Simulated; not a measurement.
# Be (P6_3/mmc, 2 atoms in the cell): optical mode 1 E2g against strain, fitted and tested on a withheld row

System: Be (P6_3/mmc, 2 atoms in the cell), 2 Be in the cell. From the study “Be (P6_3/mmc, 2 atoms in the cell) under uniaxial strain along c”.

Method: DFT LDA, scalar-relativistic, plane waves, PAW; PAW set soft_1. Settings shared by all rows: cutoff 420 eV. These are harmonic frequencies at zero temperature: anharmonic shifts, linewidths and thermal expansion are left out. The PAW files were made for PBE; the program adapts parts of them to the functional of the run, but their partial waves stay those of PBE, an approximation that was not tested in this session. Only the zone centre was solved, so an instability at another wavevector cannot show here.

Optical modes are counted from below at rest and tracked from member to member by their patterns, and modes that stay within 0.3 cm⁻¹ of each other stand once; labels, where given, are those at rest; the edges not held and the atoms are relaxed in each cell; all runs use 24×24×12 k points and Methfessel-Paxton smearing of 0.2 eV.

The table, with one value held back:

| strain (%) | optical mode 1 E2g (cm⁻¹) |
| --- | --- |
| -4 | ? |
| -3 | 509.60 |
| -2 | 498.62 |
| -1 | 488.14 |
| 0 | 478.27 |
| 1 | 469.04 |
| 2 | 460.42 |
| 3 | 452.42 |
| 4 | 444.83 |

Q: What optical mode 1 E2g should the row at strain = -4 % hold? Fit a suitable law to the other rows.

**Law.** A mode that keeps its pattern shifts smoothly with strain, linearly at first; a cubic holds the slope and its change. In symbols, ω = c0 + c1 x + c2 x² + c3 x³, x in %, with optical mode 1 E2g in cm⁻¹.

**Fit.** Least squares on 8 rows gives c0 = 478.301, c1 = -9.5298, c2 = 0.29905 and c3 = -0.0016667.

| strain (%) | computed | fit | computed − fit |
| --- | --- | --- | --- |
| -3 | 509.60 | 509.627 | -0.027 |
| -2 | 498.62 | 498.570 | 0.050 |
| -1 | 488.14 | 488.132 | 0.008 |
| 0 | 478.27 | 478.301 | -0.031 |
| 1 | 469.04 | 469.069 | -0.029 |
| 2 | 460.42 | 460.424 | -0.004 |
| 3 | 452.42 | 452.358 | 0.062 |
| 4 | 444.83 | 444.860 | -0.030 |

At zero strain the mode shifts by -9.53 cm⁻¹, or -1.99 %, for each percent of strain.

**Prediction.** At strain = -4 % the law predicts 521.312 cm⁻¹. The computed value is 521.49 cm⁻¹, 0.178 above the prediction (under 0.1 % of it). The row lies beyond the fitted rows, so this is an extrapolation. The miss is 5.1 times the rms residual of the fit, 0.035.

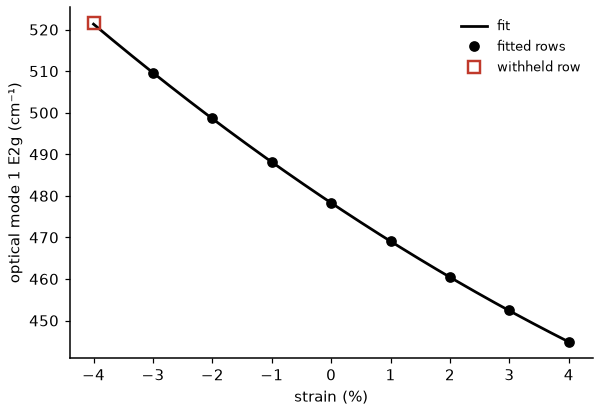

The rows, the fitted law and the withheld row.

Wall times in the study that this comes from, which may hold more runs than are used here (LDA, Be, 2 atoms, cutoff 420 eV), all on 4 threads of Arm Neoverse V2, shared host:

| run | k-mesh | runs | wall time |
| --- | --- | --- | --- |
| cell relaxation | 9×9×6 | 1 | 0.68 s |
| cell relaxation | 21×21×12 | 1 | 2.2 s |
| cell relaxation | 24×24×12 | 9 | 2.7 to 6.9 s each |
| DFPT phonons | 24×24×12 | 9 | 4.7 to 5.2 s each |

[Hosts, paths, dates, database ids (printed as entryN), source tags and the programs' standing remarks are cut or masked in the printed files.]
